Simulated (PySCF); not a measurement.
## Run report: GeH2SO, property calculation

- system: GeH2SO, SMILES [OH][Ge][SH]
- method: r2SCAN/def2-SVPD, RKS (PySCF 2.14.0)

The geometry comes from this level: PBE0-D4/def2-TZVP.

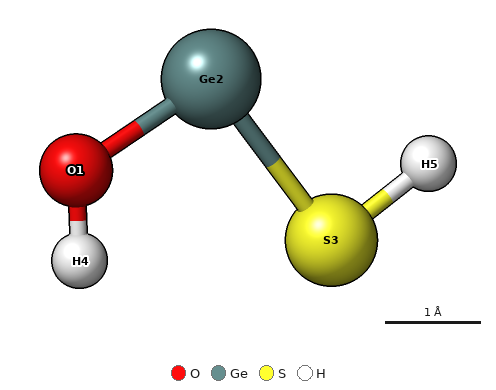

The input geometry (ball-and-stick view, seen at a tilt; atoms are numbered from 1 in the order of the input). Sticks mark near contacts.

**Input file (input.py)**
```python
import numpy
from pyscf import gto, scf, dft, lo

mol = gto.M(
    atom=[
    ('O', (-1.346000, -1.001300, 0.399800)),
    ('Ge', (-0.897400, 0.628900, -0.164200)),
    ('S', (1.343300, 0.336500, -0.206300)),
    ('H', (-0.632500, -1.625200, 0.561400)),
    ('H', (1.582700, 1.587400, -0.632100)),
],
    spin=0,
    verbose=4,
    basis='def2-svpd',
    max_memory=1860,
)

ks = dft.RKS(mol)
ks.xc = 'r2scan'
ks.grids.level = 4
ks.conv_tol = 1e-10
ks.kernel()
if not ks.converged:
    ks = ks.newton().run(ks.mo_coeff, ks.mo_occ)

energy = ks.e_tot
print(f'total energy: {energy:.8f} hartree')
ks.analyze()
quad = ks.quad_moment()
occ = ks.mo_coeff[:, ks.mo_occ > 0]
iaos = lo.vec_lowdin(lo.iao.iao(mol, occ), ks.get_ovlp())
c = iaos.T @ ks.get_ovlp() @ occ
pop_iao, q_iao = scf.hf.mulliken_pop(lo.iao.reference_mol(mol), (c * ks.mo_occ[ks.mo_occ > 0]) @ c.T, numpy.eye(c.shape[0]), verbose=0)
print('IAO charges', numpy.round(q_iao, 4))
```

Run as:
```bash
OMP_NUM_THREADS=1 python input.py
```

**What the program printed**
```
PySCF version 2.14.0

[INPUT] num. atoms = 5
[INPUT] num. electrons = 58
[INPUT] charge = 0
[INPUT] spin (= nelec alpha-beta = 2S) = 0
[INPUT] symmetry False subgroup None
[INPUT] Mole.unit = angstrom
[INPUT] Symbol           X                Y                Z      unit          X                Y                Z       unit  Magmom
[INPUT]  1 O     -1.346000000000  -1.001300000000   0.399800000000 AA   -2.543571363665  -1.892182768527   0.755512504601 Bohr   0.0
[INPUT]  2 Ge    -0.897400000000   0.628900000000  -0.164200000000 AA   -1.695840224185   1.188448759739  -0.310293029654 Bohr   0.0
[INPUT]  3 S      1.343300000000   0.336500000000  -0.206300000000 AA    2.538469103128   0.635892840916  -0.389850499498 Bohr   0.0
[INPUT]  4 H     -0.632500000000  -1.625200000000   0.561400000000 AA   -1.195251773787  -3.071182897643   1.060892246331 Bohr   0.0
[INPUT]  5 H      1.582700000000   1.587400000000  -0.632100000000 AA    2.990869537349   2.999751250135  -1.194495883338 Bohr   0.0

nuclear repulsion = 246.184723634284
number of shells = 42
number of NR pGTOs = 178
number of NR cGTOs = 104
basis = def2-svpd
ecp = {}

******** <class 'pyscf.dft.rks.RKS'> ********
method = RKS
initial guess = minao
damping factor = 0
level_shift factor = 0
DIIS = <class 'pyscf.scf.diis.CDIIS'>
diis_start_cycle = 1
diis_space = 8
diis_damp = 0
SCF conv_tol = 1e-10
SCF conv_tol_grad = None
SCF max_cycles = 50
direct_scf = True
direct_scf_tol = 1e-13
XC library pyscf.dft.libxc version 7.0.0
    S. Lehtola, C. Steigemann, M. J.T. Oliveira, and M. A.L. Marques.,  SoftwareX 7, 1–5 (2018)
XC functionals = r2scan
    J. W. Furness, A. D. Kaplan, J. Ning, J. P. Perdew, and J. Sun.,  J. Phys. Chem. Lett. 11, 8208-8215 (2020)
    J. W. Furness, A. D. Kaplan, J. Ning, J. P. Perdew, and J. Sun.,  J. Phys. Chem. Lett. 11, 9248-9248 (2020)
    J. W. Furness, A. D. Kaplan, J. Ning, J. P. Perdew, and J. Sun.,  J. Phys. Chem. Lett. 11, 8208-8215 (2020)
    J. W. Furness, A. D. Kaplan, J. Ning, J. P. Perdew, and J. Sun.,  J. Phys. Chem. Lett. 11, 9248-9248 (2020)
radial grids:
    Treutler-Ahlrichs [JCP 102, 346 (1995); DOI:10.1063/1.469408] (M4) radial grids

becke partition: Becke, JCP 88, 2547 (1988); DOI:10.1063/1.454033
pruning grids: <function nwchem_prune>
grids dens level: 4
symmetrized grids: False
atomic radii adjust function: <function treutler_atomic_radii_adjust>
small_rho_cutoff = 0
Set gradient conv threshold to 1e-05
Initial guess from minao.
tot grids = 118552
init E= -2550.61729378234
  HOMO = -0.265449294853039  LUMO = -0.113221950238574  gap/eV = 4.14232
cycle= 1 E= -2551.03259215681  delta_E= -0.415  |g|= 0.864  |ddm|= 2.43
  HOMO = -0.145639718254186  LUMO = -0.0611509116503886  gap/eV = 2.29906
cycle= 2 E= -2549.53894113909  delta_E= 1.49  |g|= 2.52  |ddm|=  2.7
  HOMO = -0.222985873415299  LUMO = -0.0927412859487129  gap/eV = 3.54414
cycle= 3 E= -2551.13726635547  delta_E= -1.6  |g|= 0.349  |ddm|= 2.29
  HOMO = -0.242771107228699  LUMO = -0.0922009293960344  gap/eV = 4.09722
cycle= 4 E= -2551.16280911749  delta_E= -0.0255  |g|= 0.195  |ddm|= 0.68
  HOMO = -0.249641192974842  LUMO = -0.106627189905179  gap/eV = 3.89161
cycle= 5 E= -2551.17367817506  delta_E= -0.0109  |g|= 0.0545  |ddm|= 0.334
  HOMO = -0.246012320658378  LUMO = -0.101622455129843  gap/eV = 3.92905
cycle= 6 E= -2551.17479769105  delta_E= -0.00112  |g|= 0.0119  |ddm|= 0.0883
  HOMO = -0.245304328076624  LUMO = -0.10147015250842  gap/eV = 3.91393
cycle= 7 E= -2551.17484371616  delta_E= -4.6e-05  |g|= 0.00318  |ddm|= 0.0176
  HOMO = -0.24555673661273  LUMO = -0.1016597532306  gap/eV = 3.91564
cycle= 8 E= -2551.17484610519  delta_E= -2.39e-06  |g|= 0.00056  |ddm|= 0.00448
  HOMO = -0.245517478780987  LUMO = -0.101603707375691  gap/eV = 3.91609
cycle= 9 E= -2551.17484618956  delta_E= -8.44e-08  |g|= 0.000163  |ddm|= 0.00106
  HOMO = -0.245527129145839  LUMO = -0.101608557022379  gap/eV = 3.91622
cycle= 10 E= -2551.17484619818  delta_E= -8.62e-09  |g|= 3.65e-05  |ddm|= 0.000336
  HOMO = -0.245524817869548  LUMO = -0.101607027000263  gap/eV = 3.91620
cycle= 11 E= -2551.17484619874  delta_E= -5.57e-10  |g|= 6.27e-06  |ddm|= 7.67e-05
  HOMO = -0.245524639150697  LUMO = -0.101607146772449  gap/eV = 3.91619
cycle= 12 E= -2551.17484619874  delta_E= -7.73e-12  |g|= 2.01e-06  |ddm|= 1.33e-05
  HOMO = -0.245524705769062  LUMO = -0.101607019060183  gap/eV = 3.91620
```

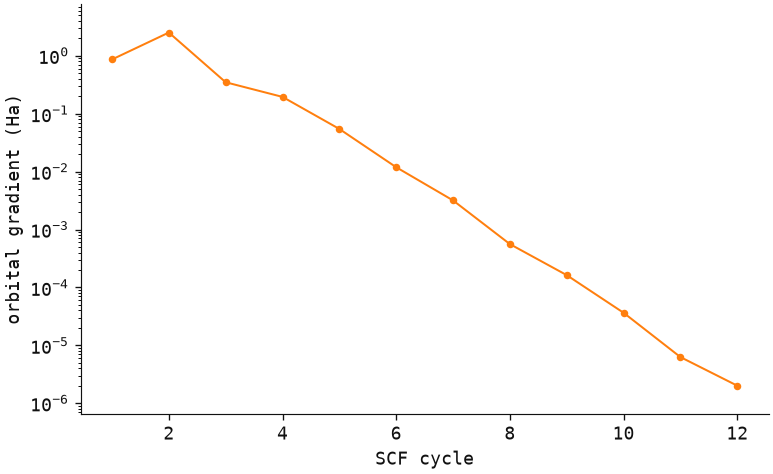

Convergence of the self-consistent field: orbital gradient against the SCF cycle. The residual comes down, with one marked jump up, by a factor of about 3, at step 2.

```
Extra cycle  E= -2551.17484619875  delta_E= -6.37e-12  |g|= 3.36e-06  |ddm|= 8.23e-06
converged SCF energy = -2551.17484619875
total energy: -2551.17484620 hartree
**** SCF Summaries ****
Total Energy =                       -2551.174846198749492
Nuclear Repulsion Energy =             246.184723634284325
One-electron Energy =                -4039.819955270387254
Two-electron Energy =                 1242.460385437353580
Two-electron Coulomb Energy =         1356.439710738221265
DFT Exchange-Correlation Energy =     -113.979325300867600
HOMO-LUMO gap [eV] =                     3.916199728140734
**** MO energy ****
MO #1   energy= -398.137592834143  occ= 2
MO #2   energy= -88.5372130746959  occ= 2
MO #3   energy= -49.5999002698997  occ= 2
MO #4   energy= -44.1025374625889  occ= 2
MO #5   energy= -44.1013442283588  occ= 2
MO #6   energy= -44.1002364474316  occ= 2
MO #7   energy= -18.9848569889624  occ= 2
MO #8   energy= -7.86783243200333  occ= 2
MO #9   energy= -6.18248274324051  occ= 2
MO #10  energy= -5.81790298836733  occ= 2
MO #11  energy= -5.81411997841739  occ= 2
MO #12  energy= -5.81143291609808  occ= 2
MO #13  energy= -4.33930492993889  occ= 2
MO #14  energy= -4.33552855013687  occ= 2
MO #15  energy= -4.33121988532852  occ= 2
MO #16  energy= -1.15193355114202  occ= 2
MO #17  energy= -1.14801367728327  occ= 2
MO #18  energy= -1.14719909213763  occ= 2
MO #19  energy= -1.14478372039687  occ= 2
MO #20  energy= -1.14197840991322  occ= 2
MO #21  energy= -0.948444229492198 occ= 2
MO #22  energy= -0.698678486143202 occ= 2
MO #23  energy= -0.518554920424358 occ= 2
MO #24  energy= -0.426214352509195 occ= 2
MO #25  energy= -0.368990783878155 occ= 2
MO #26  energy= -0.319974637337779 occ= 2
MO #27  energy= -0.315613378380362 occ= 2
MO #28  energy= -0.257236652058371 occ= 2
MO #29  energy= -0.245524705769062 occ= 2
MO #30  energy= -0.101607019060183 occ= 0
MO #31  energy= -0.0277437225942192 occ= 0
MO #32  energy= -0.00251598239042616 occ= 0
MO #33  energy= 0.00917932788612275 occ= 0
MO #34  energy= 0.057755731179236  occ= 0
MO #35  energy= 0.0622238804186939 occ= 0
MO #36  energy= 0.0858115992423888 occ= 0
MO #37  energy= 0.0868024410547631 occ= 0
MO #38  energy= 0.110573147440864  occ= 0
MO #39  energy= 0.113336280360481  occ= 0
MO #40  energy= 0.118894219704748  occ= 0
MO #41  energy= 0.143330724712228  occ= 0
MO #42  energy= 0.155267755102694  occ= 0
MO #43  energy= 0.173357028564955  occ= 0
MO #44  energy= 0.181521344634556  occ= 0
MO #45  energy= 0.190330903483666  occ= 0
MO #46  energy= 0.209022457038236  occ= 0
MO #47  energy= 0.212477646109648  occ= 0
MO #48  energy= 0.240161730638776  occ= 0
MO #49  energy= 0.267658985380591  occ= 0
MO #50  energy= 0.267661216291897  occ= 0
MO #51  energy= 0.268932831902739  occ= 0
MO #52  energy= 0.282541767635348  occ= 0
MO #53  energy= 0.318241011514254  occ= 0
MO #54  energy= 0.327353292270383  occ= 0
MO #55  energy= 0.356874709213639  occ= 0
MO #56  energy= 0.382538949900912  occ= 0
MO #57  energy= 0.387272023378551  occ= 0
MO #58  energy= 0.402150732750054  occ= 0
MO #59  energy= 0.431882699997306  occ= 0
MO #60  energy= 0.455891708539649  occ= 0
MO #61  energy= 0.468262826922441  occ= 0
MO #62  energy= 0.509373582152922  occ= 0
MO #63  energy= 0.520083755912677  occ= 0
MO #64  energy= 0.523081686575329  occ= 0
MO #65  energy= 0.538240352764876  occ= 0
MO #66  energy= 0.556281070895717  occ= 0
MO #67  energy= 0.591401095952139  occ= 0
MO #68  energy= 0.622933853059126  occ= 0
MO #69  energy= 0.659645754342336  occ= 0
MO #70  energy= 0.692325509356206  occ= 0
MO #71  energy= 0.727903921152539  occ= 0
MO #72  energy= 0.740755478716396  occ= 0
MO #73  energy= 0.745620647206608  occ= 0
MO #74  energy= 0.803298634568702  occ= 0
MO #75  energy= 0.815783544533726  occ= 0
MO #76  energy= 0.874208005644875  occ= 0
MO #77  energy= 0.874223032913422  occ= 0
MO #78  energy= 0.885155024246989  occ= 0
MO #79  energy= 0.946495323427671  occ= 0
MO #80  energy= 0.967982659401075  occ= 0
MO #81  energy= 1.04003772933462   occ= 0
MO #82  energy= 1.08310907119381   occ= 0
MO #83  energy= 1.20356054986083   occ= 0
MO #84  energy= 1.22113281747137   occ= 0
MO #85  energy= 1.28486660982445   occ= 0
MO #86  energy= 1.36231472823014   occ= 0
MO #87  energy= 1.67386411253605   occ= 0
MO #88  energy= 1.70905475702228   occ= 0
MO #89  energy= 1.74198790863642   occ= 0
MO #90  energy= 1.78624584663841   occ= 0
MO #91  energy= 1.80295378163472   occ= 0
MO #92  energy= 2.0016704459139    occ= 0
MO #93  energy= 2.29885485620872   occ= 0
MO #94  energy= 2.31693943140938   occ= 0
MO #95  energy= 2.49696927291485   occ= 0
MO #96  energy= 2.49904629629414   occ= 0
MO #97  energy= 2.51034652549122   occ= 0
MO #98  energy= 2.58358846404703   occ= 0
MO #99  energy= 2.61339289986687   occ= 0
MO #100 energy= 2.83191383447418   occ= 0
MO #101 energy= 2.9460584418487    occ= 0
MO #102 energy= 3.02638144949622   occ= 0
MO #103 energy= 3.14033568723791   occ= 0
MO #104 energy= 3.94327005949471   occ= 0
 ** Mulliken pop on meta-lowdin orthogonal AOs  **
 ** Mulliken pop  **
pop of  0 O 1s            1.99994
pop of  0 O 2s            1.65723
pop of  0 O 3s            0.00351
pop of  0 O 4s            0.00289
pop of  0 O 2px           1.68740
pop of  0 O 2py           1.50798
pop of  0 O 2pz           1.77913
pop of  0 O 3px           0.00429
pop of  0 O 3py           0.00404
pop of  0 O 3pz           0.00375
pop of  0 O 4px           0.00104
pop of  0 O 4py           0.00131
pop of  0 O 4pz           0.00130
pop of  0 O 3dxy          0.00230
pop of  0 O 3dyz          0.00062
pop of  0 O 3dz^2         0.00163
pop of  0 O 3dxz          0.00204
pop of  0 O 3dx2-y2       0.00212
pop of  0 O 4dxy          0.00137
pop of  0 O 4dyz          0.00044
pop of  0 O 4dz^2         0.00075
pop of  0 O 4dxz          0.00089
pop of  0 O 4dx2-y2       0.00059
pop of  1 Ge 1s           2.00000
pop of  1 Ge 2s           1.99997
pop of  1 Ge 3s           1.99971
pop of  1 Ge 4s           1.76060
pop of  1 Ge 5s           0.00923
pop of  1 Ge 6s           0.00063
pop of  1 Ge 2px          1.99999
pop of  1 Ge 2py          1.99999
pop of  1 Ge 2pz          1.99999
pop of  1 Ge 3px          1.99990
pop of  1 Ge 3py          1.99991
pop of  1 Ge 3pz          1.99988
pop of  1 Ge 4px          0.64564
pop of  1 Ge 4py          0.63830
pop of  1 Ge 4pz          0.39344
pop of  1 Ge 5px          0.00748
pop of  1 Ge 5py          0.00523
pop of  1 Ge 5pz          0.00218
pop of  1 Ge 3dxy         1.99924
pop of  1 Ge 3dyz         1.99936
pop of  1 Ge 3dz^2        1.99935
pop of  1 Ge 3dxz         1.99941
pop of  1 Ge 3dx2-y2      1.99915
pop of  1 Ge 4dxy         0.00275
pop of  1 Ge 4dyz         0.00384
pop of  1 Ge 4dz^2        0.00373
pop of  1 Ge 4dxz         0.00332
pop of  1 Ge 4dx2-y2      0.00511
pop of  1 Ge 5dxy         0.00208
pop of  1 Ge 5dyz         0.00222
pop of  1 Ge 5dz^2        0.00252
pop of  1 Ge 5dxz         0.00271
pop of  1 Ge 5dx2-y2      0.00216
pop of  1 Ge 6dxy         0.00120
pop of  1 Ge 6dyz         0.00033
pop of  1 Ge 6dz^2        0.00020
pop of  1 Ge 6dxz         0.00026
pop of  1 Ge 6dx2-y2      0.00098
pop of  2 S 1s            1.99999
pop of  2 S 2s            1.99986
pop of  2 S 3s            1.73800
pop of  2 S 4s            0.00430
pop of  2 S 5s            0.00112
pop of  2 S 2px           1.99990
pop of  2 S 2py           1.99989
pop of  2 S 2pz           1.99992
pop of  2 S 3px           1.44382
pop of  2 S 3py           1.32548
pop of  2 S 3pz           1.73100
pop of  2 S 4px           0.00233
pop of  2 S 4py           0.00392
pop of  2 S 4pz           0.00153
pop of  2 S 5px           0.00070
pop of  2 S 5py           0.00068
pop of  2 S 5pz           0.00074
pop of  2 S 3dxy          0.00386
pop of  2 S 3dyz          0.00377
pop of  2 S 3dz^2         0.00374
pop of  2 S 3dxz          0.00276
pop of  2 S 3dx2-y2       0.00791
pop of  2 S 4dxy          0.00095
pop of  2 S 4dyz          0.00061
pop of  2 S 4dz^2         0.00058
pop of  2 S 4dxz          0.00035
pop of  2 S 4dx2-y2       0.00043
pop of  3 H 1s            0.64892
pop of  3 H 2s            0.01349
pop of  3 H 2px           0.00241
pop of  3 H 2py           0.00224
pop of  3 H 2pz           0.00315
pop of  3 H 3px           0.00093
pop of  3 H 3py           0.00036
pop of  3 H 3pz           0.00012
pop of  4 H 1s            0.87058
pop of  4 H 2s            0.01209
pop of  4 H 2px           0.00113
pop of  4 H 2py           0.00322
pop of  4 H 2pz           0.00225
pop of  4 H 3px           0.00083
pop of  4 H 3py           0.00138
pop of  4 H 3pz           0.00021
 ** Mulliken atomic charges  **
charge of    0O =     -0.66657
charge of    1Ge =      0.50803
charge of    2S =     -0.27812
charge of    3H =      0.32837
charge of    4H =      0.10829
Dipole moment(X, Y, Z, Debye):  0.48026,  0.70003, -0.25914
Traceless quadrupole moment (Debye*A):

IAO charges [-0.715   0.5387 -0.2972  0.3562  0.1172]
```

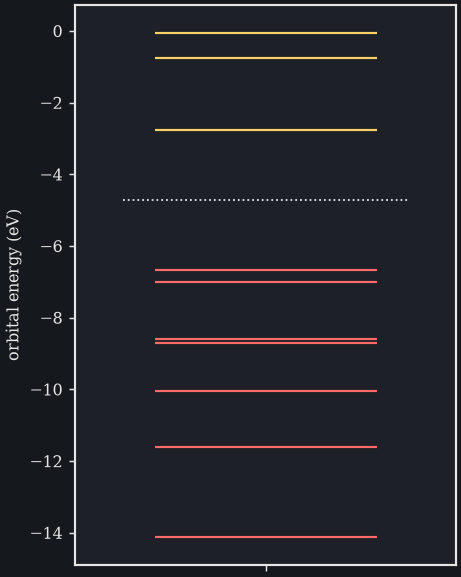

Orbital energies near the frontier; the dotted line parts filled from empty levels, and levels within 0.02 eV of each other stand side by side. Highest filled −6.68 eV, lowest empty −2.76 eV, 3.92 eV apart.

**Results in brief**

| quantity | value |
| --- | --- |
| outcome | converged |
| total energy | −2551.174846 hartree |
| basis functions | 104 |
| HOMO | −6.68 eV |
| LUMO | −2.76 eV |
| dipole moment | 0.89 D |
| hardware | 1 thread of Arm Neoverse V2, 24 GiB of memory available, shared host |
| wall time | 24 s |
| peak memory | 0.57 GiB |
